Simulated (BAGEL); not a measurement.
# CH4S (methanethiol) at FCI/STO-3G (density fitting with cc-pvqz-jkfit)

Aim: the vertical ionisation energy of CH4S (methanethiol) at FCI/STO-3G (density fitting with cc-pvqz-jkfit), from 2 runs. 

Program for the calculation: BAGEL 1.2.2.

3 further runs of the same task are left out: 2 that didn't finish, 1 set aside as unsound or not needed.

**Measured values to compare with.**

From NIST CCCBDB, for the gas: vertical ionisation energy 9.44 eV.

The results are compared with them further down.

## Step 1: The molecule

The species is CH4S (6 atoms), meant as a singlet with charge 0. SMILES: `CS`. The shape is that of a PBE0-D4/def2-TZVP optimisation.

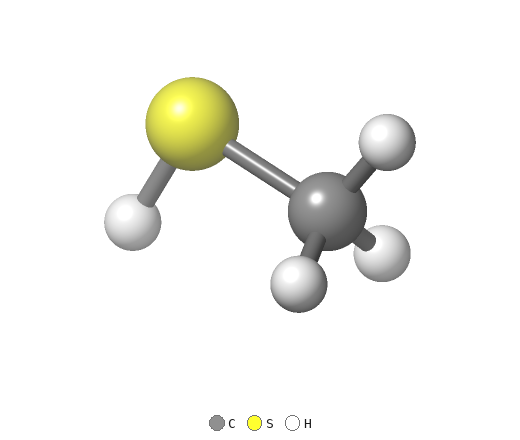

The structure, seen from a chosen angle (carbon grey, sulfur yellow, hydrogen white).

## Step 2: The energy at FCI/STO-3G (density fitting with cc-pvqz-jkfit)

Input file input.json:

```json
{ "bagel" : [

{
  "title" : "molecule",
  "basis" : "sto-3g",
  "df_basis" : "cc-pvqz-jkfit",
  "angstrom" : true,
  "geometry" : [
    { "atom" : "C", "xyz" : [   -0.144730,   -0.282510,   -0.375110 ] },
    { "atom" : "S", "xyz" : [    0.565000,    0.041950,    1.253720 ] },
    { "atom" : "H", "xyz" : [   -1.183620,    0.040360,   -0.430010 ] },
    { "atom" : "H", "xyz" : [   -0.109440,   -1.363350,   -0.511920 ] },
    { "atom" : "H", "xyz" : [    0.439040,    0.186520,   -1.166170 ] },
    { "atom" : "H", "xyz" : [    0.433740,    1.377050,    1.229490 ] }
  ]
},
{ "title" : "hf" },
{ "title" : "fci", "nstate" : 1, "ncore" : 6 }

]}
```

Command:

```console
$ BAGEL_NUM_THREADS=1 BAGEL input.json > input.out
```

The program printed:

```text
* using 1 threads per process

  ===============================================================
  ===============================================================

  *** Geometry ***

  { "atom" : "C", "xyz" : [     -0.273500,     -0.533867,     -0.708855 ] },
  { "atom" : "S", "xyz" : [      1.067695,      0.079274,      2.369187 ] },
  { "atom" : "H", "xyz" : [     -2.236718,      0.076269,     -0.812601 ] },
  { "atom" : "H", "xyz" : [     -0.206812,     -2.576358,     -0.967389 ] },
  { "atom" : "H", "xyz" : [      0.829665,      0.352472,     -2.203742 ] },
  { "atom" : "H", "xyz" : [      0.819650,      2.602247,      2.323399 ] },

  Number of auxiliary basis functions:      458

  Since a DF basis is specified, we compute 2- and 3-index integrals:
    o Being stored without compression. Storage requirement is 0.001 GB

  Number of basis functions:       18
  Number of electrons      :       26

    * METHOD: MOLECULE                             0.11

  *** RHF ***

  === Nuclear Repulsion ===
    56.5351497599

      * DIIS with orbital gradients will be used.

  === RHF iteration (sto-3g) ===
      0       -432.86661671          0.01464144           0.00
      1       -432.89411923          0.00353032           0.01
      2       -432.89542521          0.00072207           0.01
      3       -432.89550739          0.00010243           0.00
      4       -432.89550917          0.00001179           0.00
      5       -432.89550919          0.00000158           0.00
      6       -432.89550919          0.00000010           0.00
      7       -432.89550919          0.00000002           0.00
      8       -432.89550919          0.00000000           0.01
    * SCF iteration converged.

    * Permanent dipole moment:
           (    0.149729,    -0.205189,     0.289294) a.u.

    * METHOD: HF                                   0.07

  ---------------------------
        FCI calculation
  ---------------------------

  Performs exactly the same way as Knowles & Handy 1984 CPL

  o alpha-beta strings
      length:          1584
  o size of the space
      determinant space:  627264
      spin-adapted space: 169884

  o single displacement lists (alpha)
      length:         33264
  o single displacement lists (beta)
      length:         33264

     guess   0:   closed 1111111.....         open ............

  === FCI iteration ===

      0  0      -432.89550919     5.47e-04      0.80
      1  0      -432.99446002     2.02e-04      0.78
      2  0      -433.00391714     6.65e-05      0.77
      3  0      -433.00475875     2.18e-05      0.77
      4  0      -433.00484611     6.78e-06      0.79
      5  0      -433.00485426     2.13e-06      0.78
      6  0      -433.00485497     7.27e-07      0.78
      7  0      -433.00485505     2.24e-07      0.81
      8  0      -433.00485506     7.28e-08      0.78
      9  0      -433.00485506     2.36e-08      0.79
     10  0      -433.00485506     7.84e-09      0.79
     11  0      -433.00485506     2.43e-09      0.79
     12  0      -433.00485506     7.57e-10      0.79
     13  0      -433.00485506     2.31e-10      0.79
     14  0 *    -433.00485506     6.87e-11      0.73

     * ci vector, state   0, <S^2> = 0.0000
       2222222.....     0.9660251235
       222.222...2.    -0.0630868679
       2222.222....    -0.0617560577
       22222.22....    -0.0575046335
       22.2222..2..    -0.0509701952

    * METHOD: FCI                                 11.98

  ===============================================================
```

Wall time 12 s (1 thread of Arm Neoverse V2, shared host); peak memory 0.94 GiB.

## Step 3: The doublet cation at the same level

Input file input.json:

```json
{ "bagel": [

{
  "title": "molecule",
  "basis": "sto-3g",
  "df_basis": "cc-pvqz-jkfit",
  "angstrom": true,
  "geometry": [
    { "atom": "C", "xyz": [      -0.144730,      -0.282510,      -0.375110 ] },
    { "atom": "S", "xyz": [       0.565000,       0.041950,       1.253720 ] },
    { "atom": "H", "xyz": [      -1.183620,       0.040360,      -0.430010 ] },
    { "atom": "H", "xyz": [      -0.109440,      -1.363350,      -0.511920 ] },
    { "atom": "H", "xyz": [       0.439040,       0.186520,      -1.166170 ] },
    { "atom": "H", "xyz": [       0.433740,       1.377050,       1.229490 ] }
  ]
},

{ "title": "hf", "charge": 2 },

{ "title": "fci", "nstate": 1, "charge": 1, "ncore": 6, "nspin": 1 }

]}
```

Command:

```console
$ BAGEL_NUM_THREADS=1 BAGEL input.json > input.out
```

The program printed:

```text
* using 1 threads per process

  ===============================================================
  ===============================================================

  *** Geometry ***

  { "atom" : "C", "xyz" : [     -0.273500,     -0.533867,     -0.708855 ] },
  { "atom" : "S", "xyz" : [      1.067695,      0.079274,      2.369187 ] },
  { "atom" : "H", "xyz" : [     -2.236718,      0.076269,     -0.812601 ] },
  { "atom" : "H", "xyz" : [     -0.206812,     -2.576358,     -0.967389 ] },
  { "atom" : "H", "xyz" : [      0.829665,      0.352472,     -2.203742 ] },
  { "atom" : "H", "xyz" : [      0.819650,      2.602247,      2.323399 ] },

  Number of auxiliary basis functions:      458

  Since a DF basis is specified, we compute 2- and 3-index integrals:
    o Being stored without compression. Storage requirement is 0.001 GB

  Number of basis functions:       18
  Number of electrons      :       26

    * METHOD: MOLECULE                             0.11

  *** RHF ***

  === Nuclear Repulsion ===
    56.5351497599

      * DIIS with orbital gradients will be used.

  === RHF iteration (sto-3g) ===
      0       -431.91086203          0.02421417           0.01
      1       -431.98741703          0.00389831           0.00
      2       -431.98950538          0.00154643           0.00
      3       -431.98996773          0.00071973           0.00
      4       -431.99008900          0.00028941           0.00
      5       -431.99011573          0.00003252           0.00
      6       -431.99011597          0.00000349           0.00
      7       -431.99011597          0.00000036           0.00
      8       -431.99011597          0.00000010           0.00
      9       -431.99011597          0.00000001           0.00
     10       -431.99011597          0.00000000           0.00
    * SCF iteration converged.

    * Permanent dipole moment:
           (    0.048993,    -0.809800,    -0.052797) a.u.

    * METHOD: HF                                   0.08

  ---------------------------
        FCI calculation
  ---------------------------

  Performs exactly the same way as Knowles & Handy 1984 CPL

  o alpha-beta strings
      length:          1716
  o size of the space
      determinant space:  731808
      spin-adapted space: 339768

  o single displacement lists (alpha)
      length:         33264
  o single displacement lists (beta)
      length:         38808

     guess   0:   closed 111111......         open ......1.....

  === FCI iteration ===

      0  0      -432.63403563     5.38e-04      1.03
      1  0      -432.76106249     2.37e-04      1.02
      2  0      -432.77923112     9.39e-05      1.02
      3  0      -432.78167888     3.41e-05      1.02
      4  0      -432.78196036     1.32e-05      1.05
      5  0      -432.78200363     5.63e-06      1.00
      6  0      -432.78201228     2.73e-06      0.99
      7  0      -432.78201424     1.41e-06      1.02
      8  0      -432.78201475     6.96e-07      1.02
      9  0      -432.78201488     3.49e-07      1.02
     10  0      -432.78201491     1.69e-07      1.02
     11  0      -432.78201492     7.09e-08      1.00
     12  0      -432.78201492     2.82e-08      1.01
     13  0      -432.78201492     1.05e-08      1.01
     14  0      -432.78201492     3.76e-09      1.03
     15  0      -432.78201492     1.34e-09      1.03
     16  0      -432.78201492     5.02e-10      1.03
     17  0      -432.78201492     2.02e-10      1.04
     18  0 *    -432.78201492     7.62e-11      0.90

     * ci vector, state   0, <S^2> = 0.7500
       222222a.....     0.9381494192
       222a222.....    -0.1129601835
       2222a2ab....     0.0812136065
       22a222ab....     0.0783628876
       2222a2a.b...    -0.0700637105
       222.22a...2.     0.0603060432
       2222b2a.a...     0.0590759214
       2222b2aa....    -0.0576370786
       22b222aa....    -0.0533114418

    * METHOD: FCI                                 19.60

  ===============================================================
```

Run time: 20 s. Hardware: 1 thread of Arm Neoverse V2, shared host; peak memory 1.1 GiB.

## Step 4: Summary of results

Level: FCI/STO-3G (density fitting with cc-pvqz-jkfit), 6 core orbitals frozen.

```
                                          quantity          value
                        singlet CH4S: total energy  -433.00486 Eh
                      doublet cation: total energy  -432.78201 Eh
vertical ionisation energy (to the doublet cation)       6.064 eV
```

What this shows: The vertical ionisation energy comes to 6.06 eV (140 kcal/mol). The measured vertical value is 9.44 eV (NIST CCCBDB): this level is 3.38 eV (36 %) too low. In a minimal basis such a difference can be off by several eV, whatever the method.
